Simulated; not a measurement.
# The vacancy V_Al in SrAl2S4 (Cccm) at charge −2, part 2 of 2

Wanted: the geometry of V_Al at charge −2 in SrAl2S4 (Cccm), and the states that it brings. We take a cell of 56 host atoms with 1 Al taken out.

Plane-wave PAW DFT, PBEsol; relaxation and single points of a defect supercell at fixed charge in a uniform background.

So far: Starting point; Geometry, PBEsol.

## 2. Geometry, PBEsol (continued)

Level of this step: plane-wave PAW DFT, PBEsol; relaxation of all atoms of a defect supercell at fixed charge in a uniform background.

Relaxation path:

| step | energy less that of the first step (eV) | largest force component (eV/Å) |
| --- | --- | --- |
| 1 | 0.0000 | 1.9635 |
| 2 | -1.2658 | 0.8092 |
| 3 | -1.4608 | 0.2551 |
| 4 | -1.4907 | 0.1255 |
| 5 | -1.4890 | 0.1739 |
| 6 | -1.5050 | 0.0673 |
| 7 | -1.5087 | 0.0769 |
| 8 | -1.5149 | 0.1359 |
| 9 | -1.5233 | 0.1150 |
| 10 | -1.5358 | 0.0921 |
| 11 | -1.5389 | 0.0942 |
| 12 | -1.5427 | 0.0267 |
| 13 | -1.5429 | 0.0277 |
| 14 | -1.5429 | 0.0181 |

Relaxation step 5 was tried and not accepted.

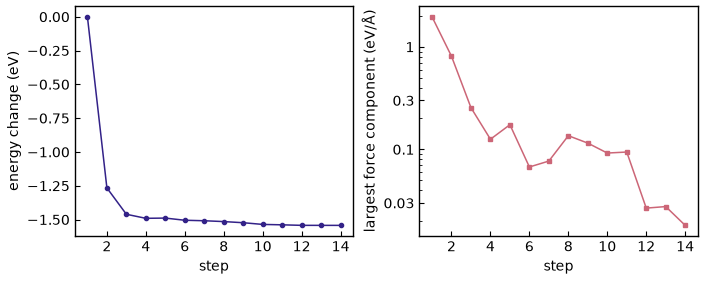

Energy and largest force along the relaxation.

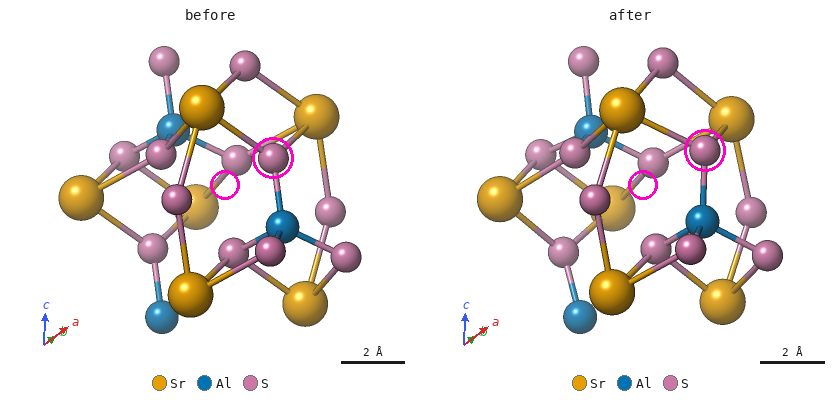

Before and after: the atoms that start within 5 Å of the centre. S27, which moves most, is ringed if it is among them. A ring with no atom in it marks the empty centre.

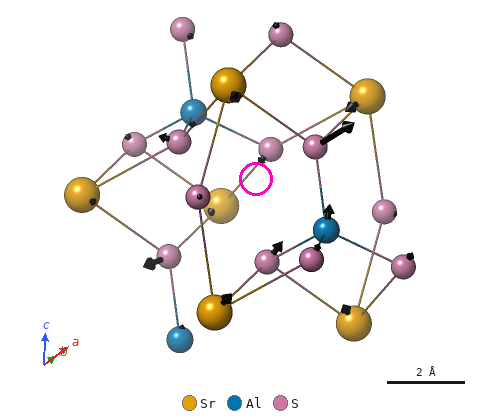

Displacements in the relaxation from the typed sites near the centre, exaggerated, the mean shift taken out; the longest in the cell stands for 0.59 Å. A ring marks the centre wherever it is empty.

The atoms that moved most (Å, from the sites as typed, ahead of the random displacement, the mean shift of all atoms taken out):

| atom | dx | dy | dz | length |
| --- | --- | --- | --- | --- |
| S27 | -0.335 | 0.487 | -0.004 | 0.591 |
| Al10 | 0.141 | -0.522 | -0.004 | 0.540 |
| S25 | 0.211 | -0.236 | -0.007 | 0.317 |
| S28 | -0.208 | -0.073 | 0.004 | 0.220 |
| Sr4 | -0.023 | -0.111 | -0.160 | 0.196 |
| S30 | -0.008 | 0.189 | 0.048 | 0.195 |
| Sr7 | 0.065 | 0.110 | 0.143 | 0.192 |
| Sr8 | -0.003 | -0.112 | 0.154 | 0.190 |

The largest force component ends at 0.0181 eV/Å, within the tolerance of 0.02 eV/Å. The energy fell by 1.54 eV, counted from the randomly displaced start.

Neighbours of the ideal centre at the end:

| atom | distance (Å) |
| --- | --- |
| S30 | 2.121 |
| S47 | 2.207 |
| S53 | 2.394 |
| S27 | 2.888 |
| Al13 | 2.898 |
| Al14 | 2.904 |
| Sr4 | 3.574 |
| Sr8 | 3.576 |

## 3. Levels and charges at this geometry

Defect states can disperse in a cell of this size, so the energy is taken again at a 2×2×2 shifted mesh, on the relaxed structure. This run also reports how far each state near the gap is spread, and the spin density at the nuclei.

The sampling is now a 2×2×2 shifted mesh.

The input, qm2_M1.point/input.yaml:

```yaml
crystal:
  checkpoint: "../qm2_M1.relax.run"
  host: checkpoint
total_charge: -2
basis:
  ecutwfc: 420
  xc_grid: 2
hamiltonian:
  xc: pbesol
kpoints:
  mp_grid: { grid: [2, 2, 2], shift: [0.5, 0.5, 0.5] }
magnetization:
  spin_polarized: true
  initial_magnetization: 1
  spin_locking: { lock_magnetization: hard }
scf:
  occupations: { method: fermi_dirac, width: 0.01 }
  max_iter: 100
output:
  forces: true
  eigenvalues: true
  charged_corrections:
    epsilon: [5.15, 4.65, 4.64]
    static_epsilon: [9.32, 8.46, 7.92]
    defect_position: [0.619155, 0.380845, 0.62021]
  eigenstates: { localisation: true }
  populations: true
  efg: {}
  band_densities: [{ bands: [v1, v1] }, { bands: [c1, c1] }]
  write_density: true
  write_potential: true
  volumetric_format: npy
checkpoint:
  read: "../qm2_M1.relax.run"
  write: "../qm2_M1.point.run"
  compress: false
  write_wavefunctions: false
  write_every: 100000
```

Launch:

```console
> dft run input.yaml --threads 8 --pin off --max-ram 22609MiB --backend cpu --events-out ev --progress --plain --runs-dir out
```

Numbers of over 12 decimals in the logs are rounded to 6 here.

What it wrote:

```text
[...]
crystal.checkpoint: the structure is that of <dir>, a `relax` run, at its step 14: its result, under pbesol at a charge of -2 e; 55 atoms read, 0 with a starting moment; crystal.structure_sha256 for this input is
Sr: output.efg is read without spin–orbit coupling, which moves field gradients at and beside such atoms by some per cent and up to a factor of two; PAW files take it under magnetization.noncollinear and magnetization.spin_orbit
[...]
Crystal: 55 atoms, lattice volume = 1277.713 Å³
Basis set: ecut = 420 eV, 24919 PW (Γ), exchange–correlation on 200×162×160 points (8 copies of the dense FFT grid, shifted against one another)
Bands: 215, of which v1, the nominal top of the filled ones, is band 160 counted from 1 (159 counted from 0)
Symmetry: 1 space group operations
[...]
k-points: 4 of 8 (time reversal used)
[...]
Stability of the state it starts from, as read at its close in the collinear treatment: not read negative (Ritz values of 1 − χ₀K, real part plus size of imaginary part, from 1.0 to 1.2, by its mixing steps under no symmetry); [...]
Starting moments: Σ|m| = 1 μB on 55 of 55 sites; this step starts from the density that it was given
[...]
iter 1 solved again at ethr=2.69e-5 eV; its pass at ethr=3.10e-3 eV (dr2=8.59e-2 eV) is discarded
[...]
SCF iter  10: F=-64188.831576 eV  HF=-64188.831576 eV  |F-HF|=2.21e-9  |Δ(HF+E_count)|=   2.48e-8  Δρ=1.45e-7 (↑1.26e-7 ↓1.45e-7)  dr2=2.31e-9  dr2_m=2.29e-11  M=1.000 μB ∫|m|=1.077 μB  ethr=8.50e-12  ⟨swp⟩=8.1  Hψ=9538  notcnv=0
SCF 1 converged in 10 iterations: F = -64188.831576 eV  dr2 = 2.31e-9
[...]
SCF converged after 10 iterations
[...]
Magnetization: 1.0000 μB (160.0000 up, 159.0000 down)
Absolute magnetization: 1.0758 μB (∫|ρ↑−ρ↓|, with the PAW one-centre terms)
[...]
Per-site moments (μB) at R_I (Å): [(0.000354209, 1.234659), (0.000187666, 1.228245), (-1.3828315920566876e-5, 1.215438), [... 52 left out ...]
Free energy (F): -64188.831576 eV
[...]
Internal energy: -64188.830034 eV  (E = F + TS)
E sigma→0 (E₀):  -64188.830805 eV
Entropy (-TS):   -0.001543 eV (-0.028 meV/atom)
Fermi energy:    5.057148 (↑ 6.549533, ↓ 5.057148) eV
[...]
--- Forces (eV/Å), atoms counted from 1 ---
  atom   1  Sr    -0.00206457    -0.01093094    -0.00448306
  atom   2  Sr     0.00116483     0.00842825    -0.00943534
  [... 1 atom left out ...]
  atom   4  Sr     0.00939832    -0.00888106    -0.00377193
  [... 3 atoms left out ...]
  atom   8  Sr     0.02161620    -0.01238822     0.01512447
  [... 4 atoms left out ...]
  atom  13  Al    -0.03506142    -0.00850594    -0.01886820
  atom  14  Al    -0.00905810     0.01488827     0.00127012
  [... 12 atoms left out ...]
  atom  27  S      0.01801282     0.00780002     0.00768387
  [... 2 atoms left out ...]
  atom  30  S     -0.02965974    -0.03993340     0.00678373
  [... 11 atoms left out ...]
  atom  42  S     -0.01404466     0.00252568    -0.00428559
  [... 4 atoms left out ...]
  atom  47  S      0.01641463    -0.00554210     0.02707548
  [... 3 atoms left out ...]
  atom  51  S      0.02144340    -0.01174513    -0.00080531
  [... 1 atom left out ...]
  atom  53  S     -0.03943118     0.00589498    -0.02657725
  [... 2 atoms left out ...]
  max |Σ_I F_I| component: 7.81e-6 eV/Å
--- PAW observables at the nuclei: V_zz in 10²¹ V/m², potentials from the cell's mean, atoms counted from 1 ---
  [... 6 lines on atoms farther from the defect left out ...]
  atom   4  Sr V_zz =    +3.308908   η = 0.5046   by run symmetry: allowed
            electrostatic potential = -5506.052644 V   contact ρ = 400381.048272 e/Å³   contact ρ_s (e/Å³): all electrons -0.041144, valence -0.040974
  [... 6 lines on atoms farther from the defect left out ...]
  atom   8  Sr V_zz =    +3.184431   η = 0.5049   by run symmetry: allowed
[...]
atom  13  Al V_zz =    +2.000495   η = 0.1403   by run symmetry: allowed
[...]
atom  14  Al V_zz =    +2.182497   η = 0.9071   by run symmetry: allowed
[...]
atom  27  S  V_zz =    +6.453758   η = 0.0957   by run symmetry: allowed
[...]
atom  30  S  V_zz =    +5.019993   η = 0.9413   by run symmetry: allowed
[...]
atom  42  S  V_zz =    -4.982994   η = 0.6859   by run symmetry: allowed
[...]
atom  47  S  V_zz =   +10.044234   η = 0.6668   by run symmetry: allowed
[...]
atom  51  S  V_zz =    -5.062859   η = 0.6658   by run symmetry: allowed
[...]
atom  53  S  V_zz =    +7.492456   η = 0.7217   by run symmetry: allowed
[...]
F Makov-Payne    = n/a  (the rows are of the electrons' constant alone; dft place-levels tells what screens the charge)
[...]
--- Band table (eV; the first three rows and the last of 8) ---
[...]
[... further k-points left out ...]
--- Löwdin populations: 55 sites ---
  site symbol       q [e]    m [muB]
     0     Sr      8.3301     0.0000
     1     Sr      8.3399    -0.0005
  [... 1 atom left out ...]
     3     Sr      8.3427    -0.0006
  [... 3 atoms left out ...]
     7     Sr      8.3427    -0.0006
  [... 4 atoms left out ...]
    12     Al      2.5244    -0.0177
    13     Al      2.5258    -0.0018
  [... 12 atoms left out ...]
    26      S      6.7008     0.0042
  [... 2 atoms left out ...]
    29      S      6.7547     0.1077
  [... 11 atoms left out ...]
    41      S      6.5742     0.0016
  [... 4 atoms left out ...]
    46      S      6.5925     0.4439
  [... 3 atoms left out ...]
    50      S      6.5753     0.0014
  [... 1 atom left out ...]
    52      S      6.6440     0.3531
  [... 2 atoms left out ...]
  spilling = 0.012685 (of n_electrons = 319.000000)
--- Band densities, each state counted as filled ---
  window                                       electrons  max residual (eV)  cut levels
  bands: [v1, v1]                    1.000000 + 1.000000             1.3e-6           0
  bands: [c1, c1]                    1.000000 + 1.000000             4.4e-4           0
```

The job ended after 2.8 min (8 threads of Arm Neoverse V2, shared host; peak memory 8.8 GiB).

Under PBEsol at a 2×2×2 shifted mesh the largest force component on this structure is 0.05 eV/Å.

States next to the filling edge at the first k-point, on the run's own zero (eigenstates.tsv). The participation number counts the atoms that a state is spread over, of 55; bands count from 0.

| spin | band | energy (eV) | occupation | participation | largest share on | share |
| --- | --- | --- | --- | --- | --- | --- |
| down | 153 | 4.151 | 1.00 | 19.3 | S27 | 0.11 |
| down | 154 | 4.221 | 1.00 | 8.7 | S27 | 0.30 |
| down | 155 | 4.361 | 1.00 | 3.6 | S30 | 0.52 |
| down | 156 | 4.450 | 1.00 | 11.6 | S25 | 0.20 |
| down | 157 | 4.518 | 1.00 | 7.4 | S27 | 0.31 |
| down | 158 | 4.990 | 1.00 | 3.2 | S30 | 0.53 |
| down | 159 | 5.101 | 0.01 | 3.7 | S53 | 0.37 |
| down | 160 | 8.223 | 0.00 | 38.7 | Sr5 | 0.07 |
| down | 161 | 8.298 | 0.00 | 43.7 | Sr5 | 0.05 |
| down | 162 | 8.328 | 0.00 | 39.9 | Al19 | 0.05 |
| down | 163 | 8.408 | 0.00 | 44.1 | Al10 | 0.06 |
| up | 154 | 4.204 | 1.00 | 9.6 | S27 | 0.27 |
| up | 155 | 4.263 | 1.00 | 7.0 | S30 | 0.34 |
| up | 156 | 4.359 | 1.00 | 11.4 | S27 | 0.17 |
| up | 157 | 4.459 | 1.00 | 12.2 | S27 | 0.21 |
| up | 158 | 4.632 | 1.00 | 5.3 | S53 | 0.36 |
| up | 159 | 4.842 | 1.00 | 2.7 | S30 | 0.60 |
| up | 160 | 8.220 | 0.00 | 38.8 | Sr5 | 0.07 |
| up | 161 | 8.294 | 0.00 | 43.7 | Sr5 | 0.05 |
| up | 162 | 8.324 | 0.00 | 40.0 | Al19 | 0.05 |
| up | 163 | 8.402 | 0.00 | 44.3 | Al10 | 0.06 |
| up | 164 | 8.465 | 0.00 | 41.2 | Sr8 | 0.04 |

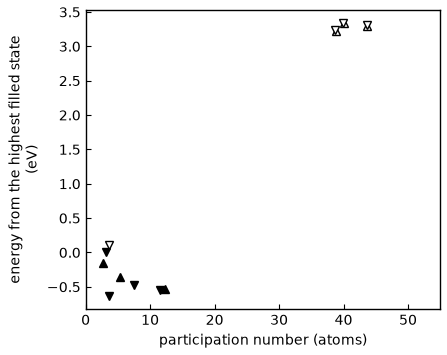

States next to the filling edge at the first k-point: energy against spread. Filled marks are occupied, open marks empty; triangles up and down are the spins.

Under PBEsol at the first k-point of a 2×2×2 shifted mesh, the highest filled state is spin down, spread over 3 of 55 atoms, and the lowest empty one, 0.11 eV above it, is spin down, spread over 4 of 55 atoms.

Valence electrons by atom (Löwdin), nearest atoms first, with the excess over far atoms of the same element, which can also hold differences between inequivalent host sites (the log counts sites from 0):

| atom | distance from the centre (Å) | electrons | excess |
| --- | --- | --- | --- |
| S30 | 2.12 | 6.755 | 0.179 |
| S47 | 2.21 | 6.592 | 0.017 |
| S53 | 2.39 | 6.644 | 0.068 |
| S27 | 2.89 | 6.701 | 0.125 |
| Al13 | 2.90 | 2.524 | 0.053 |
| Al14 | 2.90 | 2.526 | 0.054 |
| Sr4 | 3.57 | 8.343 | 0.013 |
| Sr8 | 3.58 | 8.343 | 0.013 |

The largest moments in the atoms' spheres: S47 0.24, S53 0.19, S30 0.06, S48 0.01, S41 0.01, S35 0.01 μB.

Isotropic hyperfine couplings from the contact spin densities (Fermi contact term with core polarisation, no dipolar part), the largest:

| atom | isotope | distance from the centre (Å) | contact spin density (e/Å³) | A (MHz) |
| --- | --- | --- | --- | --- |
| Al13 | 27Al | 2.90 | -0.126 | -21.8 |
| S47 | 33S | 2.21 | 0.323 | 16.5 |
| Al18 | 27Al | 5.19 | 0.0554 | 9.6 |
| S48 | 33S | 5.65 | 0.172 | 8.8 |
| Al17 | 27Al | 5.20 | 0.0478 | 8.3 |
| S41 | 33S | 5.64 | 0.152 | 7.7 |
| S53 | 33S | 2.39 | 0.148 | 7.5 |
| Al20 | 27Al | 5.95 | 0.0227 | 3.9 |
| Al14 | 27Al | 2.90 | -0.0227 | -3.9 |
| S30 | 33S | 2.12 | 0.0721 | 3.7 |

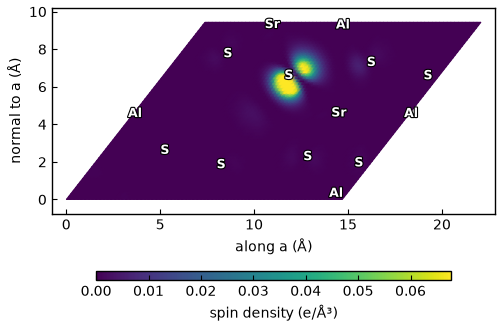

Spin density in the ab plane at fractional z = 0.620, through the centre, with atoms of Sr and Al and S within 0.45 Å of it.

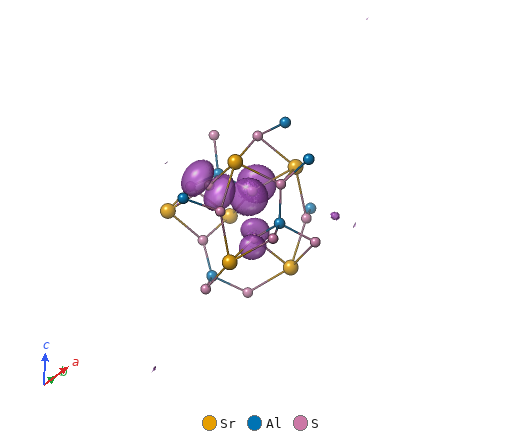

Surface of spin density = 0.0093 e/Å³, which holds about 70 % of the integral of its size. Atoms within 5.5 Å of the centre are drawn.

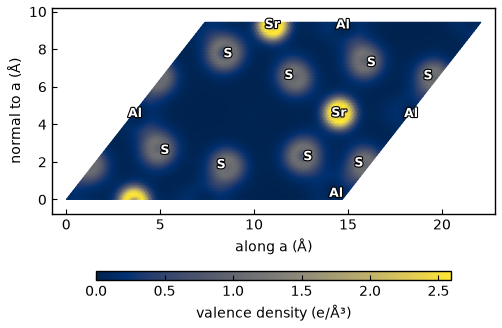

Valence density in the ab plane at fractional z = 0.620, through the centre, with atoms of Sr and Al and S within 0.45 Å of it. It is the smooth field of the valence electrons, not physical close to the nuclei.

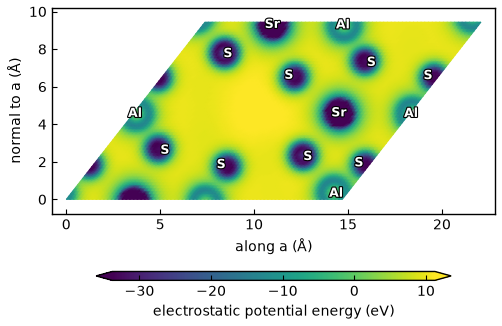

Electrostatic potential energy in the ab plane at fractional z = 0.620, through the centre, with atoms of Sr and Al and S within 0.45 Å of it. With pseudopotentials it is smooth inside the atoms' cores, unlike the true potential.

From the caveats of place-levels on the PBEsol run of this state at a 2×2×2 shifted mesh, each cut to its opening words:

- charge −2 (1 μB): it parts from the run at its places by a charge that spreads by about 2.8 Å along one vector (1.6 Å or more is wide), by its potential at epsilon [5.15, 4.65, [...]
- charge −2 (1 μB): its displacements don't fall off away from the defect: farther atoms stand 0.038 Å off the host's places

## 4. Outcome

| Item | Value |
| --- | --- |
| charge | −2 |
| total moment | 1.00 μB, locked in the input |
| energy gained in the first finished relaxation of this state as set up | 1.54 eV, from the randomly displaced start |
| largest displacement from the ideal sites | 0.59 Å |
| atoms nearest to the centre | S 2.12, S 2.21, S 2.39, S 2.89, Al 2.90, Al 2.90 Å |
| correction by place-levels, image charge and alignment (PBEsol) | 1.14 eV |
| highest filled state at the first k-point | spin down, spread over 3 of 55 atoms |
| lowest empty state at the first k-point | 0.11 eV above it, spin down, spread over 4 of 55 atoms |
| largest contact hyperfine coupling | -22 MHz (27Al, Al13) |

In words: At charge −2 the cell relaxes by 1.54 eV from its start (a figure that depends in part on that start) in its first finished relaxation; after the last one (PBEsol) atoms stand up to 0.59 Å from the ideal sites; at the first k-point the highest filled state is spread over 3 of 55 atoms and the lowest empty one lies 0.11 eV above it. place-levels (PBEsol) holds charge −2 at 1 μB, and puts (−1/−2) at 1.31 eV (no change of the lowest state) and (−2/−3) at 1.86 eV above the valence top, with a gap of 3.80 eV. The energy fell by 1.543 eV from the randomly displaced start; against the sites as typed, S27 ends farthest off, by 0.59 Å, once the mean shift is taken out. Against a neutral run at the same places, place-levels reads the difference in charge as wide (2.83 Å where it is widest against the cell, wide from 1.60 Å); the carrier so read can be that of either run. What this leaves open: PBEsol makes the gap too small and tends to spread out bound carriers.

[Logs are printed without paths, hosts, clocks, repeated set-up lines and the standing remarks that a program may print on its own settings, such as how far it seeks lower states.]

[Hosts, paths, dates, database ids (printed as entryN), source tags and the programs' standing remarks are cut or masked in the printed files.]

[A defect's name tells the site on which it was built; relaxed atoms can leave that site.]

[For some hosts the program warned that the k-mesh of the response run may be too coarse for force constants and the static dielectric constant; such warnings are not shown here.]
